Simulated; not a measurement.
**GaAsH (doublet): PBE, r2SCAN, PBE0, B3LYP, wB97M-V, B2PLYP, RPA-PBE over vertical spin and charge gaps, cc-pVTZ**

How well do these functionals follow the top wave-function level for GaAsH (doublet) over vertical spin and charge gaps?

Program: an electronic-structure code, Gaussian basis. Level of theory: cc-pVTZ, all electrons in the functionals, frozen cores in the correlation of double hybrids and RPA. These are calculated values, not measurements.

Plan: PBE, r2SCAN, PBE0, B3LYP, wB97M-V, B2PLYP, RPA-PBE, at charge 0, doublet; charge 0, quartet; charge 1, singlet; charge 1, triplet.

10 further runs of the same task are left out: 5 for a known fault of the program, 5 set aside as unsound or not needed. Runs told in other sessions of the task aren't counted.

### 1 What is computed

The geometry is a PBE0/def2-TZVP stationary point (not a proven minimum). No spin-orbit coupling is included. The filled d shell of Ga, As may be among the frozen orbitals whatever the setting's name suggests.

3 atoms, charge 0, spin multiplicity 2.

Atoms are counted from 1 here; the program's logs count them from 0.

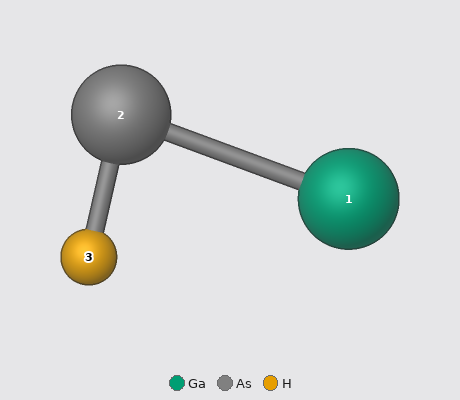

The structure; gallium teal, arsenic grey, hydrogen amber; atoms are numbered from 1 in the order of the file.

Geometry (Å):

```xyz
3
AsGaH
Ga    0.00000   -0.48323    1.64371
As    0.00000   -0.52174   -0.91110
H     0.00000    1.00497   -0.73261
```

No dispersion term is added; wB97M-V holds VV10 nonlocal correlation. B3LYP takes the VWN-RPA correlation.

The geometry shown and the zero of energy belong to the point charge 0, doublet. The yardstick, UCCSDT(Q), and other wave-function levels (R restricted, U unrestricted, valence and pair active spaces) come from earlier runs.

### 2 PBE, charge 0, doublet

Contents of in.yaml:

```yaml
crystal:
  periodic: [false, false, false]
  atoms:
    - {symbol: Ga, position_ang: [0.000000, -0.483232, 1.643709]}
    - {symbol: As, position_ang: [0.000000, -0.521737, -0.911101]}
    - {symbol: H, position_ang: [0.000000, 1.004969, -0.732608]}
basis:
  gaussian: {orbitals: cc-pVTZ}
magnetization: {spin_polarized: true, initial_magnetization: 1}
hamiltonian: {xc: {name: PBE}}
output: {orbitals: {seedname: orbitals}}
```

Command:

```
$ dft run in.yaml --threads 1 --pin off --events-out ev --progress --plain --max-ram 3968MiB --backend cpu
```

The log of the run (excerpt; [...] marks lines left out):

```text
Functional definition: PBE
  name "PBE"
  cite "Perdew, Burke & Ernzerhof, Phys. Rev. Lett. 77, 3865 (1996) doi:10.1103/PhysRevLett.77.3865"
  parent pbe
[...]
794 factors; their error is unknown
[...]
mean field -113219.90437652 eV, -4160.7547426297 hartree, gradient 8.9e-6 eV, S^2 0.753295; 4 other end points of the search recorded, 0 dependent functions left out
reference -113219.90440740 eV, -4160.7547437646 hartree; 33, 32 occupied and 67, 68 virtual orbitals, 794 factors
Total energy: -113219.90440740 eV, -4160.7547437646 hartree
```

It took 10 s on 1 thread of AMD EPYC 7R13, shared host.

From the report: ⟨S²⟩ of the determinant 0.753 (pure doublet: 0.75).

### 3 PBE, charge 0, quartet

in.yaml: that of step 2 with these lines changed.

```diff
@@ -8,3 +8,3 @@
   gaussian: {orbitals: cc-pVTZ}
-magnetization: {spin_polarized: true, initial_magnetization: 1}
+magnetization: {spin_polarized: true, initial_magnetization: 3}
 hamiltonian: {xc: {name: PBE}}
```

Launched as before.

The log of the run (excerpt; [...] marks lines left out):

```text
Functional definition: PBE
  name "PBE"
  cite "Perdew, Burke & Ernzerhof, Phys. Rev. Lett. 77, 3865 (1996) doi:10.1103/PhysRevLett.77.3865"
  parent pbe
[...]
794 factors; their error is unknown
[...]
mean field -113218.00350980 eV, -4160.6848870662 hartree, gradient 4.9e-6 eV, S^2 3.755347; 4 other end points of the search recorded, 0 dependent functions left out
reference -113218.00354407 eV, -4160.6848883255 hartree; 34, 31 occupied and 66, 69 virtual orbitals, 794 factors
Total energy: -113218.00354407 eV, -4160.6848883255 hartree
```

It took 8 s on 1 thread of AMD EPYC 7R13, shared host.

From the report: ⟨S²⟩ of the determinant 3.755 (pure quartet: 3.75).

From charge 0, doublet: +43.8 kcal/mol.

### 4 PBE, charge 1, singlet

in.yaml: that of step 3 with these lines changed.

```diff
@@ -8,3 +8,4 @@
   gaussian: {orbitals: cc-pVTZ}
-magnetization: {spin_polarized: true, initial_magnetization: 3}
+total_charge: 1
+magnetization: {spin_polarized: true, initial_magnetization: 0}
 hamiltonian: {xc: {name: PBE}}
```

Launched as before.

The log of the run (excerpt; [...] marks lines left out):

```text
Functional definition: PBE
  name "PBE"
  cite "Perdew, Burke & Ernzerhof, Phys. Rev. Lett. 77, 3865 (1996) doi:10.1103/PhysRevLett.77.3865"
  parent pbe
[...]
794 factors; their error is unknown
[...]
mean field -113212.18746599 eV, -4160.4711513985 hartree, gradient 3.5e-6 eV, S^2 1.007562; 11 other end points of the search recorded, 0 dependent functions left out
reference -113212.18750333 eV, -4160.4711527704 hartree; 32, 32 occupied and 68, 68 virtual orbitals, 794 factors
Total energy: -113212.18750333 eV, -4160.4711527704 hartree
```

Wall time 17 s (1 thread of AMD EPYC 7R13, shared host).

From the report: ⟨S²⟩ of the determinant 1.008 (pure singlet: 0.00). The determinant of PBE (⟨S²⟩ 1.01) is far from a pure spin state, so its energy mixes those of several spin states; that is harmless only where they are near-degenerate.

From charge 0, doublet: +178.0 kcal/mol.

### 5 PBE, charge 1, triplet

in.yaml: that of step 4 with these lines changed.

```diff
@@ -9,3 +9,3 @@
 total_charge: 1
-magnetization: {spin_polarized: true, initial_magnetization: 0}
+magnetization: {spin_polarized: true, initial_magnetization: 2}
 hamiltonian: {xc: {name: PBE}}
```

Launched as before.

The log of the run (excerpt; [...] marks lines left out):

```text
Functional definition: PBE
  name "PBE"
  cite "Perdew, Burke & Ernzerhof, Phys. Rev. Lett. 77, 3865 (1996) doi:10.1103/PhysRevLett.77.3865"
  parent pbe
[...]
794 factors; their error is unknown
[...]
mean field -113212.41801646 eV, -4160.4796239720 hartree, gradient 2.4e-5 eV, S^2 2.005883; 0 other end points of the search recorded, 0 dependent functions left out
reference -113212.41805580 eV, -4160.4796254174 hartree; 33, 31 occupied and 67, 69 virtual orbitals, 794 factors
Total energy: -113212.41805580 eV, -4160.4796254174 hartree
```

Wall time 2.2 s (1 thread of AMD EPYC 7R13, shared host).

From the report: ⟨S²⟩ of the determinant 2.006 (pure triplet: 2.00).

From charge 0, doublet: +172.6 kcal/mol.

### 6 r2SCAN, charge 0, doublet

in.yaml: that of step 5 with these lines changed.

```diff
@@ -8,5 +8,3 @@
   gaussian: {orbitals: cc-pVTZ}
-total_charge: 1
-magnetization: {spin_polarized: true, initial_magnetization: 2}
-hamiltonian: {xc: {name: PBE}}
-output: {orbitals: {seedname: orbitals}}
+magnetization: {spin_polarized: true, initial_magnetization: 1}
+hamiltonian: {xc: {name: r2SCAN}}
```

Same command.

The log of the run (excerpt; [...] marks lines left out):

```text
Functional definition: r2SCAN
  name "r2SCAN"
  cite "Furness, Kaplan, Ning, Perdew & Sun, J. Phys. Chem. Lett. 11, 8208 (2020) doi:10.1021/acs.jpclett.0c02405"
  cite "Furness, Kaplan, Ning, Perdew & Sun, J. Phys. Chem. Lett. 11, 9248 (2020) doi:10.1021/acs.jpclett.0c03077"
  parent r2scan
[...]
794 factors; their error is unknown
[...]
mean field -113236.30979878 eV, -4161.3576307776 hartree, gradient 9.4e-7 eV, S^2 0.756290; 8 other end points of the search recorded, 0 dependent functions left out
reference -113236.30981192 eV, -4161.3576312606 hartree; 33, 32 occupied and 67, 68 virtual orbitals, 794 factors
Total energy: -113236.30981192 eV, -4161.3576312606 hartree
```

Run time: 27 s. Hardware: 1 thread of AMD EPYC 7R13, shared host; peak memory 0.26 GiB.

From the report: ⟨S²⟩ of the determinant 0.756 (pure doublet: 0.75).

### 7 r2SCAN, charge 0, quartet

in.yaml: that of step 6 with these lines changed.

```diff
@@ -8,3 +8,4 @@
   gaussian: {orbitals: cc-pVTZ}
-magnetization: {spin_polarized: true, initial_magnetization: 1}
+magnetization: {spin_polarized: true, initial_magnetization: 3}
 hamiltonian: {xc: {name: r2SCAN}}
+output: {forces: true}
```

Same command.

The log of the run:

```text
Functional definition: r2SCAN
  name "r2SCAN"
  cite "Furness, Kaplan, Ning, Perdew & Sun, J. Phys. Chem. Lett. 11, 8208 (2020) doi:10.1021/acs.jpclett.0c02405"
  cite "Furness, Kaplan, Ning, Perdew & Sun, J. Phys. Chem. Lett. 11, 9248 (2020) doi:10.1021/acs.jpclett.0c03077"
  parent r2scan
  parameter k0 = 0.174
  parameter k1 = 0.065
  parameter a1 = 4.9479
  exchange = r2scan_x(k0 = k0, k1 = k1, a1 = a1)
  correlation = r2scan_c
794 factors; their error is unknown
mean field evaluation 1: about -113233.8505 eV, gradient 1.2e1 eV
mean field evaluation 2: about -113233.9209 eV, gradient 1.2e1 eV
mean field evaluation 4: about -113234.5198 eV, gradient 1.0e0 eV
mean field evaluation 8: about -113234.5261 eV, gradient 2.8e-2 eV
mean field evaluation 16: about -113234.5123 eV, gradient 5.4e-5 eV
mean field evaluation 32: about -113234.3918 eV, gradient 1.7e-5 eV
mean field -113234.51231681 eV, -4161.2915745337 hartree, gradient 3.2e-6 eV, S^2 3.764192; 4 other end points of the search recorded, 0 dependent functions left out
the calculation of the forces begins
reference -113234.51233038 eV, -4161.2915750322 hartree; 34, 31 occupied and 66, 69 virtual orbitals, 794 factors
Total energy: -113234.51233038 eV, -4161.2915750322 hartree
Atom 0 at     0.000000    -0.483232     1.643709 Å, force    -0.000000    -0.244416     0.163677 eV/Å
Atom 1 at     0.000000    -0.521737    -0.911101 Å, force    -0.000000     0.373892     0.264598 eV/Å
Atom 2 at     0.000000     1.004969    -0.732608 Å, force     0.000000    -0.129476    -0.428275 eV/Å
Dipole moment:     0.000000     0.082843    -0.187380 e Å
```

Run time: 21 s. Hardware: 1 thread of AMD EPYC 7R13, shared host; peak memory 0.26 GiB.

From the report: ⟨S²⟩ of the determinant 3.764 (pure quartet: 3.75).

From charge 0, doublet: +41.5 kcal/mol.

### 8 r2SCAN, charge 1, singlet

in.yaml: that of step 7 with these lines changed.

```diff
@@ -8,4 +8,4 @@
   gaussian: {orbitals: cc-pVTZ}
-magnetization: {spin_polarized: true, initial_magnetization: 3}
+total_charge: 1
+magnetization: {spin_polarized: true, initial_magnetization: 0}
 hamiltonian: {xc: {name: r2SCAN}}
-output: {forces: true}
```

The command is unchanged.

The log of the run (excerpt; [...] marks lines left out):

```text
Functional definition: r2SCAN
  name "r2SCAN"
  cite "Furness, Kaplan, Ning, Perdew & Sun, J. Phys. Chem. Lett. 11, 8208 (2020) doi:10.1021/acs.jpclett.0c02405"
  cite "Furness, Kaplan, Ning, Perdew & Sun, J. Phys. Chem. Lett. 11, 9248 (2020) doi:10.1021/acs.jpclett.0c03077"
  parent r2scan
[...]
794 factors; their error is unknown
[...]
mean field -113228.58085937 eV, -4161.0735974931 hartree, gradient 9.1e-6 eV, S^2 1.021157; 9 other end points of the search recorded, 0 dependent functions left out
reference -113228.58087460 eV, -4161.0735980527 hartree; 32, 32 occupied and 68, 68 virtual orbitals, 794 factors
Total energy: -113228.58087460 eV, -4161.0735980527 hartree
```

Wall time 43 s (1 thread of AMD EPYC 7R13, shared host); peak memory 0.28 GiB.

From the report: ⟨S²⟩ of the determinant 1.021 (pure singlet: 0.00). The determinant of r2SCAN (⟨S²⟩ 1.02) is far from a pure spin state, so its energy mixes those of several spin states; that is harmless only where they are near-degenerate.

From charge 0, doublet: +178.2 kcal/mol.

### 9 r2SCAN, charge 1, triplet

in.yaml: that of step 8 with these lines changed.

```diff
@@ -9,3 +9,4 @@
 total_charge: 1
-magnetization: {spin_polarized: true, initial_magnetization: 0}
+magnetization: {spin_polarized: true, initial_magnetization: 2}
 hamiltonian: {xc: {name: r2SCAN}}
+output: {forces: true}
```

Launched as before.

The log of the run:

```text
Functional definition: r2SCAN
  name "r2SCAN"
  cite "Furness, Kaplan, Ning, Perdew & Sun, J. Phys. Chem. Lett. 11, 8208 (2020) doi:10.1021/acs.jpclett.0c02405"
  cite "Furness, Kaplan, Ning, Perdew & Sun, J. Phys. Chem. Lett. 11, 9248 (2020) doi:10.1021/acs.jpclett.0c03077"
  parent r2scan
  parameter k0 = 0.174
  parameter k1 = 0.065
  parameter a1 = 4.9479
  exchange = r2scan_x(k0 = k0, k1 = k1, a1 = a1)
  correlation = r2scan_c
794 factors; their error is unknown
mean field evaluation 1: about -113224.9908 eV, gradient 2.1e1 eV
mean field evaluation 2: about -113203.6513 eV, gradient 5.4e1 eV
mean field evaluation 4: about -113228.6630 eV, gradient 3.9e0 eV
mean field evaluation 8: about -113228.7999 eV, gradient 1.1e-1 eV
mean field evaluation 16: about -113228.7863 eV, gradient 1.7e-4 eV
mean field -113228.78634138 eV, -4161.0811488179 hartree, gradient 3.3e-5 eV, S^2 2.016261; 0 other end points of the search recorded, 0 dependent functions left out
the calculation of the forces begins
reference -113228.78635683 eV, -4161.0811493857 hartree; 33, 31 occupied and 67, 69 virtual orbitals, 794 factors
Total energy: -113228.78635683 eV, -4161.0811493857 hartree
Atom 0 at     0.000000    -0.483232     1.643709 Å, force     0.000000    -0.009227     0.188455 eV/Å
Atom 1 at     0.000000    -0.521737    -0.911101 Å, force    -0.000000     0.057258    -0.162643 eV/Å
Atom 2 at     0.000000     1.004969    -0.732608 Å, force     0.000000    -0.048031    -0.025812 eV/Å
Dipole moment:     0.000000     0.069941     0.447418 e Å
```

Wall time 6.5 s (1 thread of AMD EPYC 7R13, shared host).

From the report: ⟨S²⟩ of the determinant 2.016 (pure triplet: 2.00).

From charge 0, doublet: +173.5 kcal/mol.

### 10 PBE0, charge 0, doublet

in.yaml: that of step 9 with these lines changed.

```diff
@@ -8,5 +8,4 @@
   gaussian: {orbitals: cc-pVTZ}
-total_charge: 1
-magnetization: {spin_polarized: true, initial_magnetization: 2}
-hamiltonian: {xc: {name: r2SCAN}}
-output: {forces: true}
+magnetization: {spin_polarized: true, initial_magnetization: 1}
+hamiltonian: {xc: {name: PBE0}}
+output: {orbitals: {seedname: orbitals}}
```

The command is unchanged.

The log of the run (excerpt; [...] marks lines left out):

```text
Functional definition: PBE0
  name "PBE0"
  cite "Adamo & Barone, J. Chem. Phys. 110, 6158 (1999) doi:10.1063/1.478522"
  cite "Perdew, Burke & Ernzerhof, Phys. Rev. Lett. 77, 3865 (1996) doi:10.1103/PhysRevLett.77.3865"
  parent pbe
[...]
653 factors; integrals over basis functions are off by at most 1.1e-3 eV
[...]
mean field -113222.70231801 eV, -4160.8575650830 hartree, gradient 3.6e-6 eV, S^2 0.754650; 5 other end points of the search recorded, 0 dependent functions left out
reference -113222.70234125 eV, -4160.8575659367 hartree; 33, 32 occupied and 67, 68 virtual orbitals, 653 factors
Total energy: -113222.70234125 eV, -4160.8575659367 hartree
```

Wall time 16 s (1 thread of AMD EPYC 7R13, shared host); peak memory 0.28 GiB.

From the report: ⟨S²⟩ of the determinant 0.755 (pure doublet: 0.75).

### 11 PBE0, charge 0, quartet

in.yaml: that of step 10 with these lines changed.

```diff
@@ -8,4 +8,4 @@
   gaussian: {orbitals: cc-pVTZ}
-magnetization: {spin_polarized: true, initial_magnetization: 1}
+magnetization: {spin_polarized: true, initial_magnetization: 3}
 hamiltonian: {xc: {name: PBE0}}
-output: {orbitals: {seedname: orbitals}}
+output: {forces: true, orbitals: {seedname: orbitals}}
```

Launched as before.

The log of the run:

```text
Functional definition: PBE0
  name "PBE0"
  cite "Adamo & Barone, J. Chem. Phys. 110, 6158 (1999) doi:10.1063/1.478522"
  cite "Perdew, Burke & Ernzerhof, Phys. Rev. Lett. 77, 3865 (1996) doi:10.1103/PhysRevLett.77.3865"
  parent pbe
  parameter a = 0.25
  parameter kappa = 0.804
  parameter beta = 0.06672455060314922
  exchange = (1 - a)*pbe_x(kappa = kappa, mu = beta*pi^2/3) + a*exact_x
  correlation = pbe_c(beta = beta)
653 factors; integrals over basis functions are off by at most 1.1e-3 eV
mean field evaluation 1: about -113220.4013 eV, gradient 9.8e0 eV
mean field evaluation 2: about -113220.6226 eV, gradient 7.7e0 eV
mean field evaluation 4: about -113220.8480 eV, gradient 5.5e-1 eV
mean field evaluation 8: about -113220.8660 eV, gradient 2.3e-2 eV
mean field evaluation 16: about -113220.8660 eV, gradient 5.3e-5 eV
mean field evaluation 32: about -113220.6553 eV, gradient 2.7e0 eV
mean field -113220.86600829 eV, -4160.7900819453 hartree, gradient 1.2e-7 eV, S^2 3.761036; 4 other end points of the search recorded, 0 dependent functions left out
the calculation of the forces begins
reference -113220.86603401 eV, -4160.7900828905 hartree; 34, 31 occupied and 66, 69 virtual orbitals, 653 factors
Total energy: -113220.86603401 eV, -4160.7900828905 hartree
Atom 0 at     0.000000    -0.483232     1.643709 Å, force    -0.000000    -0.233804     0.275488 eV/Å
Atom 1 at     0.000000    -0.521737    -0.911101 Å, force    -0.000000     0.333504     0.134367 eV/Å
Atom 2 at     0.000000     1.004969    -0.732608 Å, force     0.000000    -0.099700    -0.409854 eV/Å
Dipole moment:     0.000000     0.080437    -0.197453 e Å
```

It took 17 s on 1 thread of AMD EPYC 7R13, shared host; peak memory 0.3 GiB.

From the report: ⟨S²⟩ of the determinant 3.761 (pure quartet: 3.75).

From charge 0, doublet: +42.3 kcal/mol.

### 12 PBE0, charge 1, singlet

in.yaml: that of step 11 with these lines changed.

```diff
@@ -8,4 +8,5 @@
   gaussian: {orbitals: cc-pVTZ}
-magnetization: {spin_polarized: true, initial_magnetization: 3}
+total_charge: 1
+magnetization: {spin_polarized: true, initial_magnetization: 0}
 hamiltonian: {xc: {name: PBE0}}
-output: {forces: true, orbitals: {seedname: orbitals}}
+output: {orbitals: {seedname: orbitals}}
```

The command is unchanged.

The log of the run (excerpt; [...] marks lines left out):

```text
Functional definition: PBE0
  name "PBE0"
  cite "Adamo & Barone, J. Chem. Phys. 110, 6158 (1999) doi:10.1063/1.478522"
  cite "Perdew, Burke & Ernzerhof, Phys. Rev. Lett. 77, 3865 (1996) doi:10.1103/PhysRevLett.77.3865"
  parent pbe
[...]
652 factors; integrals over basis functions are off by at most 1.1e-3 eV
[...]
mean field -113214.99365525 eV, -4160.5742769516 hartree, gradient 1.1e-5 eV, S^2 1.016000; 5 other end points of the search recorded, 0 dependent functions left out
reference -113214.99368338 eV, -4160.5742779854 hartree; 32, 32 occupied and 68, 68 virtual orbitals, 652 factors
Total energy: -113214.99368338 eV, -4160.5742779854 hartree
```

Wall time 19 s (1 thread of AMD EPYC 7R13, shared host); peak memory 0.3 GiB.

From the report: ⟨S²⟩ of the determinant 1.016 (pure singlet: 0.00). The determinant of PBE0 (⟨S²⟩ 1.02) is far from a pure spin state, so its energy mixes those of several spin states; that is harmless only where they are near-degenerate.

From charge 0, doublet: +177.8 kcal/mol.

### 13 PBE0, charge 1, triplet

in.yaml: that of step 12 with these lines changed.

```diff
@@ -9,4 +9,4 @@
 total_charge: 1
-magnetization: {spin_polarized: true, initial_magnetization: 0}
+magnetization: {spin_polarized: true, initial_magnetization: 2}
 hamiltonian: {xc: {name: PBE0}}
-output: {orbitals: {seedname: orbitals}}
+output: {forces: true, orbitals: {seedname: orbitals}}
```

Launched as before.

The log of the run:

```text
Functional definition: PBE0
  name "PBE0"
  cite "Adamo & Barone, J. Chem. Phys. 110, 6158 (1999) doi:10.1063/1.478522"
  cite "Perdew, Burke & Ernzerhof, Phys. Rev. Lett. 77, 3865 (1996) doi:10.1103/PhysRevLett.77.3865"
  parent pbe
  parameter a = 0.25
  parameter kappa = 0.804
  parameter beta = 0.06672455060314922
  exchange = (1 - a)*pbe_x(kappa = kappa, mu = beta*pi^2/3) + a*exact_x
  correlation = pbe_c(beta = beta)
652 factors; integrals over basis functions are off by at most 1.1e-3 eV
mean field evaluation 1: about -113212.3266 eV, gradient 1.8e1 eV
mean field evaluation 2: about -113208.9280 eV, gradient 2.9e1 eV
mean field evaluation 4: about -113215.1970 eV, gradient 1.3e0 eV
mean field evaluation 8: about -113215.2260 eV, gradient 3.4e-2 eV
mean field evaluation 16: about -113215.2260 eV, gradient 1.2e-4 eV
mean field -113215.22598308 eV, -4160.5828148418 hartree, gradient 1.4e-5 eV, S^2 2.012265; 0 other end points of the search recorded, 0 dependent functions left out
the calculation of the forces begins
reference -113215.22601252 eV, -4160.5828159236 hartree; 33, 31 occupied and 67, 69 virtual orbitals, 652 factors
Total energy: -113215.22601252 eV, -4160.5828159236 hartree
Atom 0 at     0.000000    -0.483232     1.643709 Å, force    -0.000000    -0.005282     0.323759 eV/Å
Atom 1 at     0.000000    -0.521737    -0.911101 Å, force     0.000000     0.010453    -0.306151 eV/Å
Atom 2 at     0.000000     1.004969    -0.732608 Å, force     0.000000    -0.005171    -0.017609 eV/Å
Dipole moment:     0.000000     0.065466     0.457560 e Å
```

Wall time 4.6 s (1 thread of AMD EPYC 7R13, shared host); peak memory 0.26 GiB.

From the report: ⟨S²⟩ of the determinant 2.012 (pure triplet: 2.00).

From charge 0, doublet: +172.4 kcal/mol.

### 14 B3LYP, charge 0, doublet

Contents of in.yaml:

```yaml
crystal:
  periodic: [false, false, false]
  atoms:
    - {symbol: Ga, position_ang: [0.000000, -0.483232, 1.643709]}
    - {symbol: As, position_ang: [0.000000, -0.521737, -0.911101]}
    - {symbol: H, position_ang: [0.000000, 1.004969, -0.732608]}
basis:
  gaussian: {orbitals: cc-pVTZ}
magnetization: {spin_polarized: true, initial_magnetization: 1}
hamiltonian: {xc: {name: B3LYP}}
```

The command is unchanged.

The log of the run (excerpt; [...] marks lines left out):

```text
Functional definition: B3LYP
  name "B3LYP"
  cite "Stephens, Devlin, Chabalowski & Frisch, J. Phys. Chem. 98, 11623 (1994) doi:10.1021/j100096a001"
  cite "Becke, Phys. Rev. A 38, 3098 (1988) doi:10.1103/PhysRevA.38.3098"
  cite "Lee, Yang & Parr, Phys. Rev. B 37, 785 (1988) doi:10.1103/PhysRevB.37.785"
  cite "Vosko, Wilk & Nusair, Can. J. Phys. 58, 1200 (1980) doi:10.1139/p80-159"
[...]
653 factors; integrals over basis functions are off by at most 1.1e-3 eV
[...]
mean field -113239.66935113 eV, -4161.4810920492 hartree, gradient 1.2e-6 eV, S^2 0.752940; 4 other end points of the search recorded, 0 dependent functions left out
reference -113239.66954285 eV, -4161.4810990950 hartree; 33, 32 occupied and 67, 68 virtual orbitals, 653 factors
Total energy: -113239.66954285 eV, -4161.4810990950 hartree
```

Wall time 17 s (1 thread of AMD EPYC 7R13, shared host); peak memory 0.28 GiB.

From the report: ⟨S²⟩ of the determinant 0.753 (pure doublet: 0.75).

[end of part 1 of 3]
